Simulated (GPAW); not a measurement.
# STM contrast on a 8-layer slab of Al(100)

Aim: Tersoff-Hamann images of a 8-layer slab of Al(100) at several biases.

Method: GPAW, PAW setups; slab in vacuum, relaxation, in the first sound run; inputs show where later runs differ, in GPAW 26.7.0.

## 1. The structure

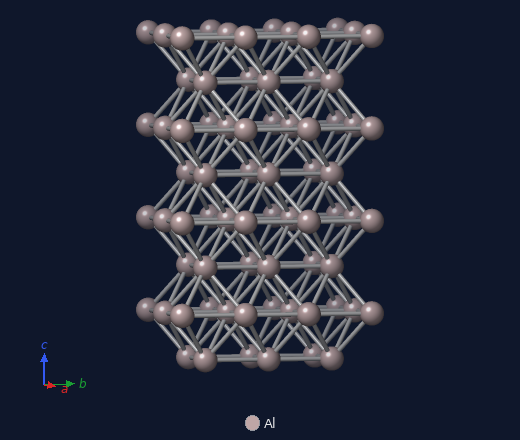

The cell as given, from the side, with the c axis up (aluminium light grey). 2×3×1 cells are drawn. Some periodic images of atoms are drawn too.

The cell holds 8 atoms: 8 Al. Cell: a = 2.864 Å, b = 2.864 Å, c = 32.175 Å, α = 90.0°, β = 90.0°, γ = 90.0°. Vacuum lies along c.

Structure file:

```
Al
1.0
     2.86378    0.00000    0.00000
     0.00000    2.86378    0.00000
     0.00000    0.00000   32.17500
Al
8
Cartesian
  1.4319 1.4319 9.0000
  0.0000 0.0000 11.0250
  1.4319 1.4319 13.0500
  0.0000 0.0000 15.0750
  1.4319 1.4319 17.1000
  0.0000 0.0000 19.1250
  1.4319 1.4319 21.1500
  0.0000 0.0000 23.1750
```

## 2. Relaxation

Forces are removed first; all later runs use this geometry. The lowest 4 atoms are held at bulk positions and keep their forces.

Input file run.py:

```python
import json
import numpy as np
from ase import Atoms
from ase.constraints import FixAtoms
from ase.optimize import BFGS
from gpaw import GPAW, PW

slab = Atoms(
    ['Al', 'Al', 'Al', 'Al', 'Al', 'Al', 'Al', 'Al'],
    positions=[
        [1.43189, 1.43189, 9.00000],
        [0.00000, 0.00000, 11.02500],
        [1.43189, 1.43189, 13.05000],
        [0.00000, 0.00000, 15.07500],
        [1.43189, 1.43189, 17.10000],
        [0.00000, 0.00000, 19.12500],
        [1.43189, 1.43189, 21.15000],
        [0.00000, 0.00000, 23.17500]],
    cell=[[2.86378, 0.0, 0.0], [0.0, 2.86378, 0.0], [0.0, 0.0, 32.175]],
    pbc=[True, True, False])

slab.calc = GPAW(mode=PW(400), xc='PBE', kpts={'size': (11, 11, 1), 'gamma': True},
                 occupations={'name': 'fermi-dirac', 'width': 0.1}, nbands='200%',
                 convergence={'density': 1e-05}, maxiter=200,
                 poissonsolver={'dipolelayer': 'xy'},
                 symmetry={'tolerance': 1e-3, 'extra_ids': [1, 1, 1, 1, 0, 0, 0, 0]}, txt='slab.txt')
result = {}
slab.set_constraint(FixAtoms([0, 1, 2, 3]))
path = []
opt = BFGS(slab, maxstep=0.2)
opt.attach(lambda: path.append((slab.get_potential_energy(), slab.positions.tolist(), slab.get_forces().tolist())))
result['relaxed'] = bool(opt.run(fmax=0.03, steps=40))
result['path'] = path
energy = slab.get_potential_energy()
fermi = slab.calc.get_fermi_level()
v = slab.calc.get_electrostatic_potential().mean((0, 1)) - fermi
n = slab.calc.get_pseudo_density().mean((0, 1))
L = slab.cell[2, 2]
z = np.arange(len(v)) * L / len(v)
low, high = slab.positions[:, 2].min(), slab.positions[:, 2].max()
below, above = np.interp([low - 6.8, high + 6.8], z, v)
slopes = [np.interp(x, z, np.gradient(v, z)) for x in (low - 6.8, high + 6.8)]
eps = np.array([[slab.calc.get_eigenvalues(k, s) for k in range(len(slab.calc.get_ibz_k_points()))]
                for s in range(slab.calc.get_number_of_spins())]) - fermi
top, bottom = eps[eps < 0].max(), eps[eps > 0].min()
dipole = slab.get_dipole_moment()[2]
print(f'energy {energy:.4f} eV, Fermi level {fermi:.4f} eV, dipole {dipole:.5f} e A')
print(f'potential 6.8 A off the faces, from the Fermi level: lower {below:.4f} eV, upper {above:.4f} eV')
print(f'slope of the potential there: lower {slopes[0]:.5f}, upper {slopes[1]:.5f} eV/A')
print(f'nearest levels on the mesh: {top:.4f} and {bottom:.4f} eV')
print('magnetic moment', round(slab.get_magnetic_moment(), 3))
result.update(energy=energy, fermi=fermi, dipole=dipole, below=below, above=above, slopes=slopes, edges=[top, bottom],
              z=z.tolist(), v=v.tolist(), n=n.tolist(), positions=slab.positions.tolist(),
              forces=slab.get_forces(apply_constraint=False).tolist(), moments=slab.get_magnetic_moments().tolist())
json.dump(result, open('result.json', 'w'))
```

Launch:

```
OMP_NUM_THREADS=1 OPENBLAS_NUM_THREADS=1 python run.py
```

What it wrote:

```text
Step          Energy          fmax
BFGS:    0      -29.007837        0.165976
BFGS:    1      -29.008243        0.152551
BFGS:    2      -29.010293        0.059001
BFGS:    3      -29.010345        0.057096
BFGS:    4      -29.010796        0.027442
energy -28.9586 eV, Fermi level 1.5392 eV, dipole 0.00023 e A
potential 6.8 A off the faces, from the Fermi level: lower 4.2167 eV, upper 4.2089 eV
slope of the potential there: lower -0.00004, upper 0.00004 eV/A
nearest levels on the mesh: -0.0084 and 0.0106 eV
magnetic moment 0.0
```

Elapsed: 1.9 min, on 1 thread of Intel Xeon Platinum 8559C (Emerald Rapids), shared host; peak memory 0.24 GiB.

Relaxation path:

| step | energy less that of the first step (eV) | largest force (eV/Å) |
| --- | --- | --- |
| 1 | 0.0000 | 0.1660 |
| 2 | -0.0005 | 0.1526 |
| 3 | -0.0033 | 0.0590 |
| 4 | -0.0033 | 0.0571 |
| 5 | -0.0040 | 0.0274 |

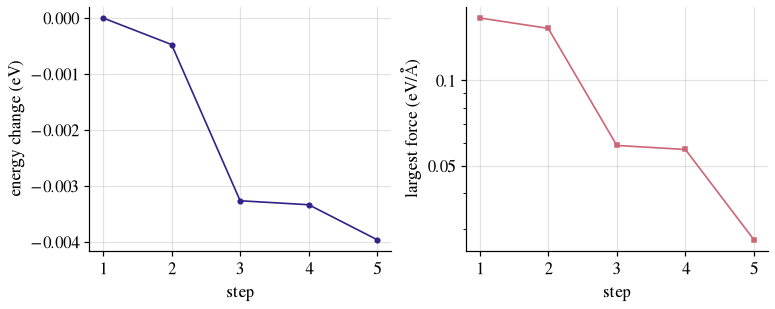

Energy and largest force along the relaxation.

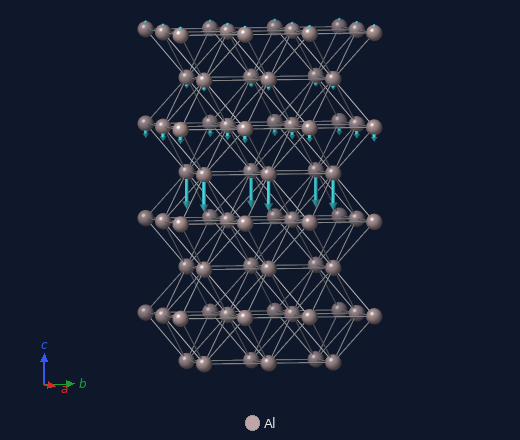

Displacements in the relaxation, exaggerated; the longest in the cell stands for 0.04 Å. 2×3×1 cells are drawn. Some periodic images of atoms are drawn too.

The atoms that moved most (Å):

| atom | dx | dy | dz | length |
| --- | --- | --- | --- | --- |
| Al5 | 0.000 | 0.000 | -0.037 | 0.037 |
| Al6 | 0.000 | 0.000 | -0.009 | 0.009 |
| Al7 | 0.000 | 0.000 | -0.005 | 0.005 |

The relaxed structure:

```
Al
1.0
     2.86378    0.00000    0.00000
     0.00000    2.86378    0.00000
     0.00000    0.00000   32.17500
Al
8
Cartesian
  1.4319 1.4319 9.0000
  0.0000 0.0000 11.0250
  1.4319 1.4319 13.0500
  0.0000 0.0000 15.0750
  1.4319 1.4319 17.0631
  0.0000 0.0000 19.1158
  1.4319 1.4319 21.1450
  0.0000 0.0000 23.1778
```

This step gave:

```yaml
dipole_along_the_normal: 2.28e-4 e·Å
levels_nearest_the_fermi_level_on_the_mesh: -0.008369, 0.01061 eV from the Fermi level
upper_work_function: 4.209 eV
lower_work_function: 4.217 eV
```

The electrostatic potential energy of an electron (without an applied field's), less the Fermi level, planar mean oscillates, so the rows of the table below give means over windows of 2.04 Å about each position, cut where the curve ends. Its maxima inside the range that stand out by 2 % of the span (Å: eV): 10.0: -2.05, 12.0: -2.02, 14.0: -2.05, 16.1: -2.24, 18.1: -1.87, 20.2: -2.00, 22.2: -2.00. Its minima: 9.0: -13.3, 11.0: -13.5, 13.1: -13.5, 15.1: -13.4, 17.1: -13.5, 19.1: -13.5, 21.1: -13.5, 23.2: -13.3.

Table of electrostatic potential energy of an electron (without an applied field's), less the Fermi level, planar mean by z; means over each step:

| z (Å) | electrostatic potential energy of an electron (without an applied field's), less the Fermi level, planar mean (eV) |
| --- | --- |
| 1.02 | 4.22 |
| 3.06 | 4.22 |
| 5.10 | 4.21 |
| 7.14 | 3.12 |
| 9.18 | -6.84 |
| 11.22 | -7.09 |
| 13.26 | -7.12 |
| 15.30 | -7.19 |
| 17.34 | -7.08 |
| 19.38 | -7.09 |
| 21.42 | -7.08 |
| 23.46 | -6.07 |
| 25.50 | 3.85 |
| 27.54 | 4.21 |
| 29.58 | 4.21 |
| 31.62 | 4.21 |

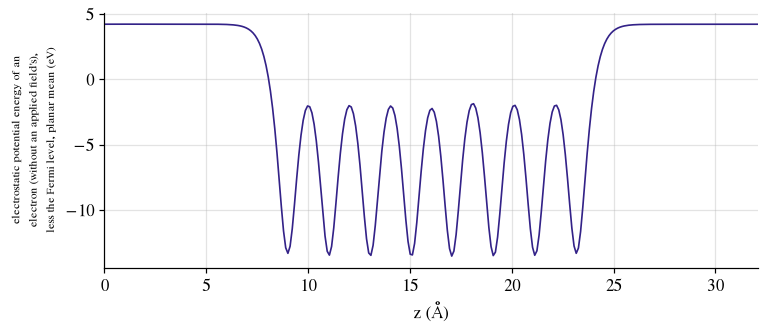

Electrostatic potential energy of an electron (without an applied field's), less the Fermi level, planar mean against z.

The pseudo valence density, planar mean oscillates, so the rows of the table below give means over windows of 2.5 Å about each position, cut where the curve ends. Its maxima inside the range that stand out by 2 % of the span (Å: e/Å³): 8.6: 0.162, 10.3: 0.199, 12.4: 0.201, 14.4: 0.200, 16.3: 0.206, 17.8: 0.196, 19.7: 0.201, 21.9: 0.198, 23.6: 0.162. Its minima: 9.0: 0.128, 10.9: 0.136, 13.1: 0.130, 15.0: 0.132, 17.2: 0.134, 19.1: 0.129, 21.2: 0.136, 23.2: 0.128.

Table of pseudo valence density, planar mean by z; means over each step:

| z (Å) | pseudo valence density, planar mean (e/Å³) |
| --- | --- |
| 2.5 | 3.9e-7 |
| 5.0 | 2.7e-4 |
| 7.5 | 0.0595 |
| 10.0 | 0.173 |
| 12.5 | 0.181 |
| 15.0 | 0.186 |
| 17.5 | 0.182 |
| 20.0 | 0.175 |
| 22.5 | 0.174 |
| 25.0 | 0.0398 |
| 27.5 | 1.2e-4 |
| 30.0 | 0 |

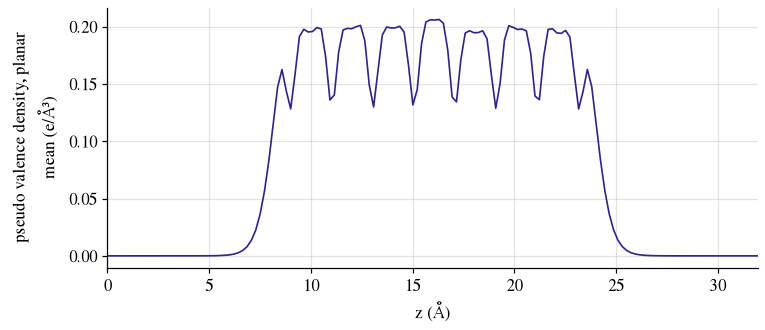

Pseudo valence density, planar mean, plotted against z.

The relaxation lowered the energy of the cell by 0.00396 eV (energies extrapolated to zero smearing; the optimiser's log prints free energies). The largest force left on a free atom is 0.027 eV/Å.

## 3. The slab's potential

The work function is the vacuum plateau of the electrostatic potential less the Fermi level; a dipole layer lets the two faces have plateaus of their own.

This step: GPAW, PAW setups; slab in vacuum (GPAW 26.7.0).

Changes to run.py since step 2:

```diff
@@ -3,4 +3,3 @@
 from ase import Atoms
-from ase.constraints import FixAtoms
-from ase.optimize import BFGS
+from ase.dft.stm import STM
 from gpaw import GPAW, PW
@@ -14,6 +13,6 @@
         [0.00000, 0.00000, 15.07500],
-        [1.43189, 1.43189, 17.10000],
-        [0.00000, 0.00000, 19.12500],
-        [1.43189, 1.43189, 21.15000],
-        [0.00000, 0.00000, 23.17500]],
+        [1.43189, 1.43189, 17.06306],
+        [-0.00000, 0.00000, 19.11582],
+        [1.43189, 1.43189, 21.14500],
+        [-0.00000, 0.00000, 23.17781]],
     cell=[[2.86378, 0.0, 0.0], [0.0, 2.86378, 0.0], [0.0, 0.0, 32.175]],
@@ -25,10 +24,4 @@
                  poissonsolver={'dipolelayer': 'xy'},
-                 symmetry={'tolerance': 1e-3, 'extra_ids': [1, 1, 1, 1, 0, 0, 0, 0]}, txt='slab.txt')
+                 symmetry={'tolerance': 1e-3}, txt='slab.txt')
 result = {}
-slab.set_constraint(FixAtoms([0, 1, 2, 3]))
-path = []
-opt = BFGS(slab, maxstep=0.2)
-opt.attach(lambda: path.append((slab.get_potential_energy(), slab.positions.tolist(), slab.get_forces().tolist())))
-result['relaxed'] = bool(opt.run(fmax=0.03, steps=40))
-result['path'] = path
 energy = slab.get_potential_energy()
@@ -54,2 +47,16 @@
               forces=slab.get_forces(apply_constraint=False).tolist(), moments=slab.get_magnetic_moments().tolist())
+
+# Images need the states of the whole zone, up to time reversal
+slab.calc = slab.calc.fixed_density(symmetry={'point_group': False}, txt='states.txt', nbands='290%',
+                                    convergence={'bands': 'CBM+1.3'})
+stm = STM(slab)
+result['stm'] = []
+for bias in [-1.0, 1.0]:
+    height = high + 3.5
+    current = stm.get_averaged_current(bias, height)
+    x, y, h = stm.scan(bias, current)
+    i, f = divmod(height / L * stm.ldos.shape[2], 1)
+    I = abs((1 - f) * stm.ldos[:, :, int(i)] + f * stm.ldos[:, :, int(i) + 1])
+    print(f'bias {bias} V: mean current at 3.5 A {current:.4e}, corrugation {np.ptp(h):.4f} A')
+    result['stm'].append(dict(bias=bias, current=current, h=(h - high).tolist(), I=I.tolist()))
 json.dump(result, open('result.json', 'w'))
```

What it wrote:

```text
energy -28.9586 eV, Fermi level 1.5392 eV, dipole 0.00029 e A
potential 6.8 A off the faces, from the Fermi level: lower 4.2167 eV, upper 4.2090 eV
slope of the potential there: lower -0.00005, upper 0.00005 eV/A
nearest levels on the mesh: -0.0084 and 0.0106 eV
magnetic moment 0.0
bias -1.0 V: mean current at 3.5 A 4.1909e-05, corrugation 0.1926 A
bias 1.0 V: mean current at 3.5 A 1.0189e-04, corrugation 0.0633 A
```

Run time: 1.9 min. Hardware: 1 thread; peak memory 0.51 GiB.

Numbers from this step:

```yaml
dipole_along_the_normal: 2.89e-4 e·Å
levels_nearest_the_fermi_level_on_the_mesh: -0.008378, 0.01061 eV from the Fermi level
corrugation_minus_1: 0.1926 Å
corrugation_1: 0.06326 Å
```

The electrostatic potential energy of an electron (without an applied field's), less the Fermi level, planar mean oscillates, so the rows of the table below give means over windows of 2.04 Å about each position, cut where the curve ends. Its maxima inside the range that stand out by 2 % of the span (Å: eV): 10.0: -2.05, 12.0: -2.02, 14.0: -2.05, 16.1: -2.24, 18.1: -1.87, 20.2: -2.00, 22.2: -2.00. Its minima: 9.0: -13.3, 11.0: -13.5, 13.1: -13.5, 15.1: -13.4, 17.1: -13.5, 19.1: -13.5, 21.1: -13.5, 23.2: -13.3.

Electrostatic potential energy of an electron (without an applied field's), less the Fermi level, planar mean against z; means over each step:

(Unchanged from step 2.)

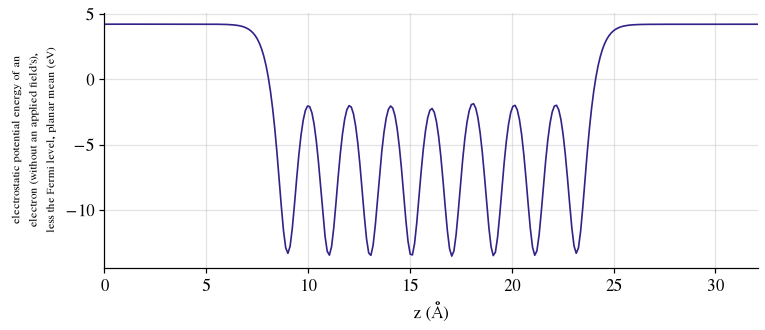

Electrostatic potential energy of an electron (without an applied field's), less the Fermi level, planar mean, plotted against z.

The pseudo valence density, planar mean oscillates, so the rows of the table below give means over windows of 2 Å about each position, cut where the curve ends. Its maxima inside the range that stand out by 2 % of the span (Å: e/Å³): 8.6: 0.162, 10.3: 0.199, 12.4: 0.201, 14.4: 0.200, 16.3: 0.206, 17.8: 0.196, 19.7: 0.201, 21.9: 0.198, 23.6: 0.162. Its minima: 9.0: 0.128, 10.9: 0.136, 13.1: 0.130, 15.0: 0.132, 17.2: 0.134, 19.1: 0.129, 21.2: 0.136, 23.2: 0.128.

Pseudo valence density, planar mean against z; means over each step:

| z (Å) | pseudo valence density, planar mean (e/Å³) |
| --- | --- |
| 4 | 1.3e-5 |
| 6 | 0.00234 |
| 8 | 0.0897 |
| 10 | 0.181 |
| 12 | 0.181 |
| 14 | 0.181 |
| 16 | 0.184 |
| 18 | 0.179 |
| 20 | 0.181 |
| 22 | 0.180 |
| 24 | 0.101 |
| 26 | 0.00365 |
| 28 | 2.0e-5 |

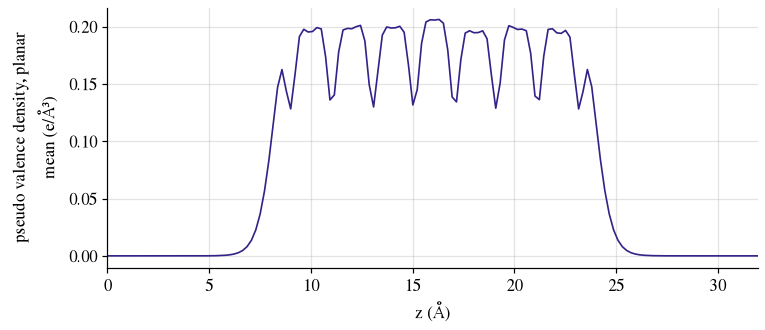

Pseudo valence density, planar mean, plotted against z.

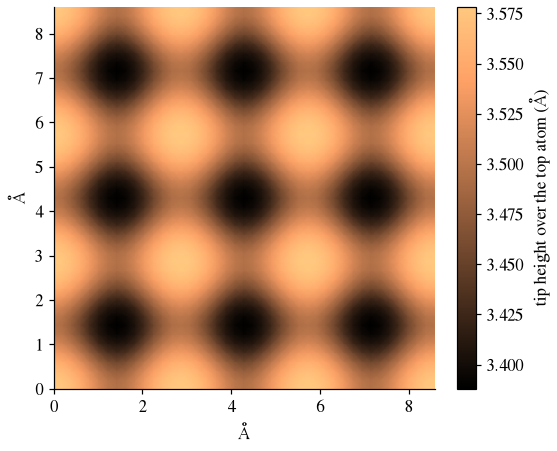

Tip height over the top atom over a1 and a2. Sample bias -1 V, constant current at the mean current 3.5 Å over the top atom. The cell is repeated, with its origin at the lower left corner.

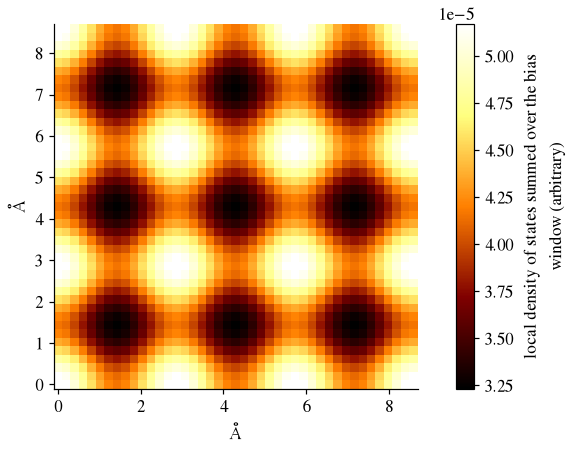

Local density of states summed over the bias window over a1 and a2. Sample bias -1 V, constant height 3.5 Å over the top atom. The cell is repeated, with its origin at the lower left corner.

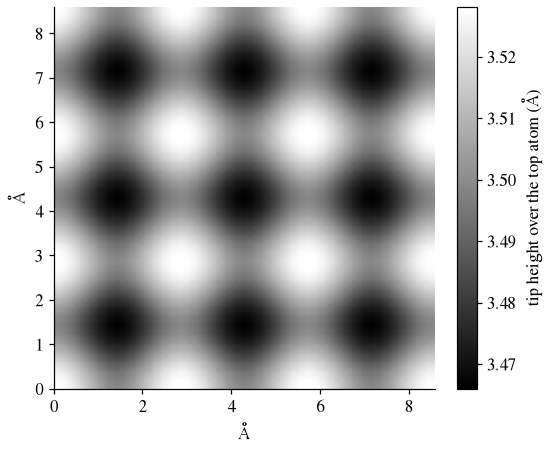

Tip height over the top atom over a1 and a2. Sample bias 1 V, constant current at the mean current 3.5 Å over the top atom. The cell is repeated, with its origin at the lower left corner.

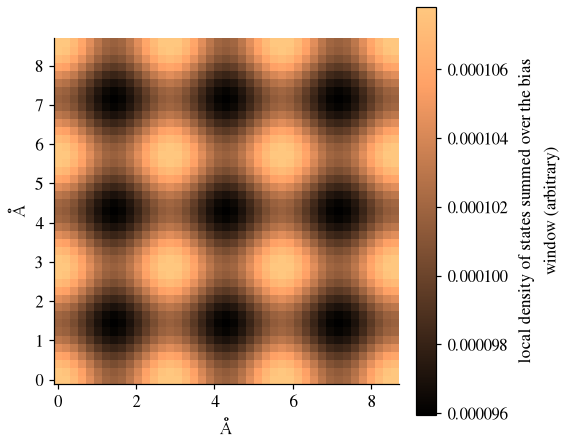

Local density of states summed over the bias window over a1 and a2. Sample bias 1 V, constant height 3.5 Å over the top atom. The cell is repeated, with its origin at the lower left corner.

Force by atom:

| atom | x (eV/Å) | y (eV/Å) | z (eV/Å) | size |
| --- | --- | --- | --- | --- |
| Al1 | 0.0000 | 0.0000 | -0.0135 | 0.0135 |
| Al2 | 0.0000 | 0.0000 | 0.0277 | 0.0277 |
| Al3 | 0.0000 | 0.0000 | -0.0441 | 0.0441 |
| Al4 | 0.0000 | 0.0000 | 0.0654 | 0.0654 |
| Al5 | 0.0000 | 0.0000 | 0.0088 | 0.0088 |
| Al6 | 0.0000 | 0.0000 | -0.0096 | 0.0096 |
| Al7 | 0.0000 | 0.0000 | -0.0275 | 0.0275 |
| Al8 | 0.0000 | 0.0000 | -0.0073 | 0.0073 |

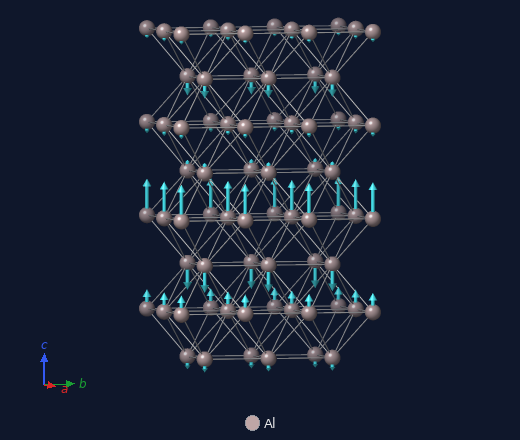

Force as arrows, the longest 0.0654 eV/Å. 2×3×1 cells are drawn. Some periodic images of atoms are drawn too.

The potential is flat to 4.7e-5 eV/Å where it is read, so the vacuum is wide enough.

## 4. What came out

- work function, upper and lower face: 4.209 and 4.217 eV
- dipole along the normal: 2.9e-4 e Å
- corrugation at -1 V: 0.193 Å
- corrugation at 1 V: 0.0633 Å

The corrugation at constant current is largest at -1 V, where the tip height varies by 0.19 Å over the cell. Negative sample bias images filled states, positive bias empty ones. The measured value for this face is 4.32 eV (as compiled in "Properties of real metallic surfaces: Effects of density functional semilocality and van der Waals nonlocality", 2017, arxiv:1702.08515); the relaxed upper face lies 0.11 eV under it with PBE. Measured work functions scatter by a tenth of an eV or more between methods. The images are of Tersoff-Hamann type: an s-wave tip, no tip-sample forces, heights closer than in a microscope. The small printed dipole stands for a step of -6.4 meV from the lower to the upper face, and the probes find -7.8 meV; values this small are near the numerical noise of both. The in-plane lattice was kept as typed, which isn't the functional's own and leaves some strain; spin-orbit coupling and temperature are left out.

[Logs are printed without paths, hosts, clocks, repeated set-up lines and the standing remarks that a program may print on its own settings, such as how far it seeks lower states.]

[Hosts, paths, dates, database ids (printed as entryN), source tags and the programs' standing remarks are cut or masked in the printed files.]
